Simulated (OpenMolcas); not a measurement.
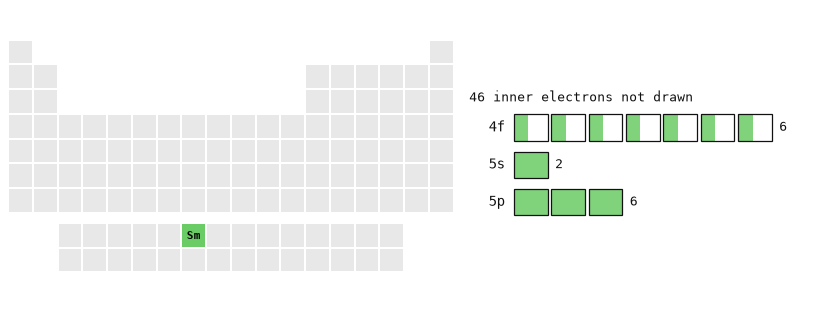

Left, the place of samarium in the periodic table; right, the outer shells of the leading configuration of the lowest level: a box for each of the 2l + 1 orbitals, shaded by the share of the shell that is filled, with the electron count at the right.

# Run report: Sm²⁺, multiconfigurational calculation (part 1 of 2)

System: Sm²⁺, among 6 point charges of −1.5 e at 2.62 Å, octahedron (Oh), whose field is part of the energies.
Method: state-averaged CASSCF, active space 6 electrons in the shell 4f, basis ANO-RCC-VTZP, DKH2 scalar Hamiltonian, spin-orbit coupling by RASSI with atomic mean-field integrals (OpenMolcas).

**Input**
```
&GATEWAY
Coord
1

Sm 0.0 0.0 0.0
Basis=ANO-RCC-VTZP
Group=XYZ
NoMove
AngMom=0.0 0.0 0.0
AMFI
XField
3 Angstrom 0
2.620000 0.000000 0.000000 -1.500000
0.000000 2.620000 0.000000 -1.500000
0.000000 0.000000 2.620000 -1.500000
&SEWARD
&RASSCF
FileOrb=start.orb
Symmetry=1
Spin=7
nActEl=6 0 0
Inactive=15 12
Ras2=0 7
CIRoot=7 7 1
SDav=7
CIMx=300
Iter=120 100
PrWF=0.3
OrbListing=Nothing
MaxOrb=0
>>> COPY $Project.JobIph JOB001
&RASSCF
FileOrb=start.orb
Symmetry=1
Spin=5
nActEl=6 0 0
Inactive=15 12
Ras2=0 7
CIRoot=140 140 1
SDav=140
CIMx=300
Iter=120 100
PrWF=0.3
OrbListing=Nothing
MaxOrb=0
CIOnly
>>> COPY $Project.JobIph JOB002
&RASSCF
FileOrb=start.orb
Symmetry=1
Spin=3
nActEl=6 0 0
Inactive=15 12
Ras2=0 7
CIRoot=162 162 1
SDav=588
CIMx=300
Iter=120 100
PrWF=0.3
OrbListing=Nothing
MaxOrb=0
CIOnly
>>> COPY $Project.JobIph JOB003
&RASSCF
FileOrb=start.orb
Symmetry=1
Spin=1
nActEl=6 0 0
Inactive=15 12
Ras2=0 7
CIRoot=162 162 1
SDav=490
CIMx=300
Iter=120 100
PrWF=0.3
OrbListing=Nothing
MaxOrb=0
CIOnly
>>> COPY $Project.JobIph JOB004
&RASSI
NrOfJobIphs=3 7 86 75
1 2 3 4 5 6 7
1 2 3 4 5 6 7 8 9 10 11 12 13 14 15 16 17 18 19 20 21 22 23 24 25 26 27
28 29 30 31 32 33 34 35 36 37 38 39 40 41 42 43 44 45 46 47 48 49 50 51
52 53 54 55 56 57 58 59 60 61 62 63 64 65 66 67 68 69 70 71 72 73 74 75
76 77 78 79 80 81 82 83 84 85 86
1 2 3 4 5 6 7 8 9 10 11 12 13 14 15 16 17 18 19 20 21 22 23 24 25 26 27
28 29 30 31 32 33 34 35 36 37 38 39 40 41 42 43 44 45 46 47 48 49 50 51
52 53 54 55 56 57 58 59 60 61 62 63 64 65 66 67 68 69 70 71 72 73 74 75
IphNames
JOB001
JOB002
JOB003
EJob
SpinOrbit
DIPRint=1.0
SOCoupling=1000.0
Subsets=2
Property=9
'ANGMOM' 1 'ANGMOM' 2 'ANGMOM' 3 'MLTPL  1' 1 'MLTPL  1' 2 'MLTPL  1' 3
'AMFI' 1 'AMFI' 2 'AMFI' 3
SOProperty=3
'ANGMOM' 1 'ANGMOM' 2 'ANGMOM' 3
```

The file start.orb holds starting orbitals from an earlier step. A driver script formed the levels outside the program, from RASSI's spin-orbit matrix and the active-space energies, averaged over the components of each term or state.

Launched with:
```bash
OMP_NUM_THREADS=1 MOLCAS_MEM=2252 MOLCAS_PROJECT=a pymolcas a.inp > a.log  # once for each step of the input, in one work folder
```

**The program's output (extracts)**
```
--- SEWARD ---
Basis set label: SM.ANO-RCC...8S7P5D3F2G1H.

      Electronic valence basis set:
      ------------------
      Associated Effective Charge  62.000000 au
      Associated Actual Charge     62.000000 au
      Nuclear Model: Point charge

      Shell  nPrim  nBasis  Cartesian Spherical Contaminant
         s      25       8        X
         p      22       7        X
         d      15       5                 X
         f      11       3                 X
         g       4       2                 X
         h       2       1                 X
                  Relativistic Douglas-Kroll-Hess integrals:
                    - DKH order of Hamiltonian: 2
                    - DKH order of Properties : 0
                  Atomic mean-field integrals
--- RASSCF ---
Wave function specifications:
      -----------------------------

      Number of closed shell electrons          54
      Number of electrons in active shells       6
      Max number of holes in RAS1 space          0
      Max nr of electrons in RAS3 space          0
      Number of inactive orbitals               27
      Number of active orbitals                  7
      Number of secondary orbitals              70
      Spin quantum number                      3.0
      State symmetry                             1
Orbital specifications:
      -----------------------

      Symmetry species                           1   2
                                                ag  au
      Frozen orbitals                            0   0
      Inactive orbitals                         15  12
      Active orbitals                            0   7
      RAS1 orbitals                              0   0
      RAS2 orbitals                              0   7
      RAS3 orbitals                              0   0
      Secondary orbitals                        36  34
      Deleted orbitals                           0   0
      Number of basis functions                 51  53
      Number of CSFs                             7
      Number of root(s) required                 7
      Iter CI   SX   CI       RASSCF       Energy    max ROT     max BLB   max BLB  Level Ln srch  Step   QN
          iter iter root      energy       change     param      element    value   shift minimum  type update
 Nr of preliminary CI iterations:   1
      Total energies have been shifted. Add               -10000.00 au
        1   1   15    0  -421.50827593    0.00E+00  -3.40E-02   15  18 1 -6.91E-02*  0.56   0.00    SX    NO
        2   1   14    0  -421.51399492   -5.72E-03* -1.70E-02   10  24 1 -4.03E-02*  0.46   0.00    SX    NO
        3   1   14    0  -421.51567467   -1.68E-03*  1.50E-02   12  26 1  3.00E-02*  0.54   0.00    SX    NO
        4   1   14    0  -421.51662942   -9.55E-04*  1.03E-02   10  24 1 -2.28E-02*  0.48   0.00    SX    NO
        5   1   14    0  -421.51708476   -4.55E-04* -4.38E-03   10  24 1  1.71E-02*  0.52   0.57    LS   YES
        6   1   11    0  -421.51773330   -6.49E-04* -5.33E-04   12  32 2  1.04E-03*  0.50   1.02    QN   YES
        7   1    9    0  -421.51773711   -3.81E-06* -2.75E-04   12  32 2  4.09E-04*  0.50   1.52    LS   YES
        8   1   10    0  -421.51773761   -5.00E-07*  7.46E-05   15  18 1  2.52E-04*  0.50   1.00    QN   YES
        9   1    9    0  -421.51773779   -1.82E-07*  1.62E-05   12  22 2  3.26E-05   0.50   1.14    QN   YES
       10   1    5    0  -421.51773779   -4.61E-09  -4.07E-06   10  23 2  7.41E-06   0.50   1.14    QN   YES
      Convergence after 10 iterations
       11   1    5    0  -421.51773779   -2.93E-10  -4.07E-06   12  25 2  2.98E-06   0.50   1.14    QN   YES
      Natural orbitals and occupation numbers for root  1
      sym 2:   1.000000   1.000000   1.000000   1.000000   0.000000   1.000000   1.000000
      Natural orbitals and occupation numbers for root  2
      sym 2:   1.000000   1.000000   1.000000   0.000000   1.000000   1.000000   1.000000
      Natural orbitals and occupation numbers for root  3
      sym 2:   1.000000   1.000000   0.000000   1.000000   1.000000   1.000000   1.000000
::    RASSCF root number  1 Total energy: -10421.51868991
::    RASSCF root number  2 Total energy: -10421.51868991
::    RASSCF root number  3 Total energy: -10421.51868991
::    RASSCF root number  4 Total energy: -10421.51735594
::    RASSCF root number  5 Total energy: -10421.51735594
::    RASSCF root number  6 Total energy: -10421.51735594
::    RASSCF root number  7 Total energy: -10421.51602700
--- RASSCF ---
Wave function specifications:
      -----------------------------

      Number of closed shell electrons          54
      Number of electrons in active shells       6
      Max number of holes in RAS1 space          0
      Max nr of electrons in RAS3 space          0
      Number of inactive orbitals               27
      Number of active orbitals                  7
      Number of secondary orbitals              70
      Spin quantum number                      2.0
      State symmetry                             1
Orbital specifications:
      -----------------------

      Symmetry species                           1   2
                                                ag  au
      Frozen orbitals                            0   0
      Inactive orbitals                         15  12
      Active orbitals                            0   7
      RAS1 orbitals                              0   0
      RAS2 orbitals                              0   7
      RAS3 orbitals                              0   0
      Secondary orbitals                        36  34
      Deleted orbitals                           0   0
      Number of basis functions                 51  53
      Number of CSFs                           140
      Number of root(s) required               140
      Iter CI   SX   CI       RASSCF       Energy    max ROT     max BLB   max BLB  Level Ln srch  Step   QN
          iter iter root      energy       change     param      element    value   shift minimum  type update
 Nr of preliminary CI iterations:   1
        1   1    0    0-10421.31804556    0.00E+00   0.00E+00   14  30 2 -1.85E-02*  0.00   0.00    SX    NO
      Natural orbitals and occupation numbers for root  1
      sym 2:   0.892989   0.904124   0.923307   0.829839   0.765214   0.768913   0.915614
      Natural orbitals and occupation numbers for root  2
      sym 2:   0.896474   0.912014   0.764597   0.832363   0.921146   0.906848   0.766557
      Natural orbitals and occupation numbers for root  3
      sym 2:   0.770135   0.927679   0.922387   0.885941   0.767523   0.828957   0.897378
::    RASSCF root number  1 Total energy: -10421.41959239
::    RASSCF root number  2 Total energy: -10421.41959239
::    RASSCF root number  3 Total energy: -10421.41959239
::    RASSCF root number  4 Total energy: -10421.41907692
::    RASSCF root number  5 Total energy: -10421.41907692
::    RASSCF root number  6 Total energy: -10421.40617280
::    RASSCF root number  7 Total energy: -10421.40617280
::    RASSCF root number  8 Total energy: -10421.40617280
::    RASSCF root number  9 Total energy: -10421.40602745
::    RASSCF root number 10 Total energy: -10421.40602745
::    RASSCF root number 11 Total energy: -10421.40558803
::    RASSCF root number 12 Total energy: -10421.40558803
::    RASSCF root number 13 Total energy: -10421.40558803
::    RASSCF root number 14 Total energy: -10421.40498479
::    RASSCF root number 15 Total energy: -10421.40498479
::    RASSCF root number 16 Total energy: -10421.40498479
::    RASSCF root number 17 Total energy: -10421.40365081
::    RASSCF root number 18 Total energy: -10421.40365081
::    RASSCF root number 19 Total energy: -10421.40358929
::    RASSCF root number 20 Total energy: -10421.40358929
::    RASSCF root number 21 Total energy: -10421.40358929
::    RASSCF root number 22 Total energy: -10421.40348725
::    RASSCF root number 23 Total energy: -10421.40044337
::    RASSCF root number 24 Total energy: -10421.40016833
::    RASSCF root number 25 Total energy: -10421.40016833
::    RASSCF root number 26 Total energy: -10421.40016833
::    RASSCF root number 27 Total energy: -10421.39994894
::    RASSCF root number 28 Total energy: -10421.39994894
::    RASSCF root number 29 Total energy: -10421.39912467
::    RASSCF root number 30 Total energy: -10421.39912467
--- RASSCF ---
Wave function specifications:
      -----------------------------

      Number of closed shell electrons          54
      Number of electrons in active shells       6
      Max number of holes in RAS1 space          0
      Max nr of electrons in RAS3 space          0
      Number of inactive orbitals               27
      Number of active orbitals                  7
      Number of secondary orbitals              70
      Spin quantum number                      1.0
      State symmetry                             1
Orbital specifications:
      -----------------------

      Symmetry species                           1   2
                                                ag  au
      Frozen orbitals                            0   0
      Inactive orbitals                         15  12
      Active orbitals                            0   7
      RAS1 orbitals                              0   0
      RAS2 orbitals                              0   7
      RAS3 orbitals                              0   0
      Secondary orbitals                        36  34
      Deleted orbitals                           0   0
      Number of basis functions                 51  53
      Number of CSFs                           588
      Number of root(s) required               162
      Iter CI   SX   CI       RASSCF       Energy    max ROT     max BLB   max BLB  Level Ln srch  Step   QN
          iter iter root      energy       change     param      element    value   shift minimum  type update
 Nr of preliminary CI iterations:   1
        1   1    0    0-10421.31181987    0.00E+00   0.00E+00   14  30 2 -2.06E-02*  0.00   0.00    SX    NO
      Natural orbitals and occupation numbers for root  1
      sym 2:   0.874864   0.864720   0.837846   0.841679   0.837377   0.871073   0.872442
      Natural orbitals and occupation numbers for root  2
      sym 2:   0.872462   0.864579   0.837802   0.837504   0.841712   0.874462   0.871479
      Natural orbitals and occupation numbers for root  3
      sym 2:   0.871016   0.864755   0.841670   0.874972   0.837335   0.872385   0.837867
::    RASSCF root number  1 Total energy: -10421.33616234
::    RASSCF root number  2 Total energy: -10421.33616234
::    RASSCF root number  3 Total energy: -10421.33616234
::    RASSCF root number  4 Total energy: -10421.33135826
::    RASSCF root number  5 Total energy: -10421.33135826
::    RASSCF root number  6 Total energy: -10421.33135826
::    RASSCF root number  7 Total energy: -10421.33133078
::    RASSCF root number  8 Total energy: -10421.33133078
::    RASSCF root number  9 Total energy: -10421.33133078
::    RASSCF root number 10 Total energy: -10421.33119337
::    RASSCF root number 11 Total energy: -10421.33111418
::    RASSCF root number 12 Total energy: -10421.33111418
::    RASSCF root number 13 Total energy: -10421.33111418
::    RASSCF root number 14 Total energy: -10421.33108497
::    RASSCF root number 15 Total energy: -10421.33108497
::    RASSCF root number 16 Total energy: -10421.33105032
::    RASSCF root number 17 Total energy: -10421.33105032
::    RASSCF root number 18 Total energy: -10421.33105032
::    RASSCF root number 19 Total energy: -10421.33073589
::    RASSCF root number 20 Total energy: -10421.33073589
::    RASSCF root number 21 Total energy: -10421.33073589
::    RASSCF root number 22 Total energy: -10421.33069848
::    RASSCF root number 23 Total energy: -10421.33069848
::    RASSCF root number 24 Total energy: -10421.33066322
::    RASSCF root number 25 Total energy: -10421.33066322
::    RASSCF root number 26 Total energy: -10421.33066322
::    RASSCF root number 27 Total energy: -10421.32781216
::    RASSCF root number 28 Total energy: -10421.32771792
::    RASSCF root number 29 Total energy: -10421.32771792
::    RASSCF root number 30 Total energy: -10421.32771792
--- RASSCF ---
Wave function specifications:
      -----------------------------

      Number of closed shell electrons          54
      Number of electrons in active shells       6
      Max number of holes in RAS1 space          0
      Max nr of electrons in RAS3 space          0
      Number of inactive orbitals               27
      Number of active orbitals                  7
      Number of secondary orbitals              70
      Spin quantum number                      0.0
      State symmetry                             1
Orbital specifications:
      -----------------------

      Symmetry species                           1   2
                                                ag  au
      Frozen orbitals                            0   0
      Inactive orbitals                         15  12
      Active orbitals                            0   7
      RAS1 orbitals                              0   0
      RAS2 orbitals                              0   7
      RAS3 orbitals                              0   0
      Secondary orbitals                        36  34
      Deleted orbitals                           0   0
      Number of basis functions                 51  53
      Number of CSFs                           490
      Number of root(s) required               162
      Iter CI   SX   CI       RASSCF       Energy    max ROT     max BLB   max BLB  Level Ln srch  Step   QN
          iter iter root      energy       change     param      element    value   shift minimum  type update
 Nr of preliminary CI iterations:   1
        1   1    0    0-10421.26478408    0.00E+00   0.00E+00   14  30 2 -2.48E-02*  0.00   0.00    SX    NO
      Natural orbitals and occupation numbers for root  1
      sym 2:   0.871471   0.859630   0.841986   0.841986   0.841986   0.871471   0.871471
      Natural orbitals and occupation numbers for root  2
      sym 2:   1.017622   0.993580   0.478095   0.969476   0.491101   1.018008   1.032118
      Natural orbitals and occupation numbers for root  3
      sym 2:   1.027596   0.993580   1.027211   0.323022   0.801284   1.013013   0.814293
::    RASSCF root number  1 Total energy: -10421.29851620
::    RASSCF root number  2 Total energy: -10421.29534920
::    RASSCF root number  3 Total energy: -10421.29534920
::    RASSCF root number  4 Total energy: -10421.29534830
::    RASSCF root number  5 Total energy: -10421.29534830
::    RASSCF root number  6 Total energy: -10421.29534830
::    RASSCF root number  7 Total energy: -10421.29534648
::    RASSCF root number  8 Total energy: -10421.29448750
::    RASSCF root number  9 Total energy: -10421.29448750
::    RASSCF root number 10 Total energy: -10421.29448750
::    RASSCF root number 11 Total energy: -10421.29447341
::    RASSCF root number 12 Total energy: -10421.29447341
::    RASSCF root number 13 Total energy: -10421.29447341
::    RASSCF root number 14 Total energy: -10421.29400437
::    RASSCF root number 15 Total energy: -10421.29400437
::    RASSCF root number 16 Total energy: -10421.29399782
::    RASSCF root number 17 Total energy: -10421.29399782
::    RASSCF root number 18 Total energy: -10421.29399782
::    RASSCF root number 19 Total energy: -10421.29397856
::    RASSCF root number 20 Total energy: -10421.29379370
::    RASSCF root number 21 Total energy: -10421.29379370
::    RASSCF root number 22 Total energy: -10421.29379370
::    RASSCF root number 23 Total energy: -10421.29375235
::    RASSCF root number 24 Total energy: -10421.29375235
::    RASSCF root number 25 Total energy: -10421.29375235
::    RASSCF root number 26 Total energy: -10421.29371344
::    RASSCF root number 27 Total energy: -10421.28971706
::    RASSCF root number 28 Total energy: -10421.28971706
::    RASSCF root number 29 Total energy: -10421.28971706
::    RASSCF root number 30 Total energy: -10421.28958646
```

(Continued in part 2.) Outcome of the run: converged.

Cost: the OpenMolcas run behind this took 1.9 min of wall time on one thread of Arm Neoverse V1. The host was shared with other jobs, which can slow a run.
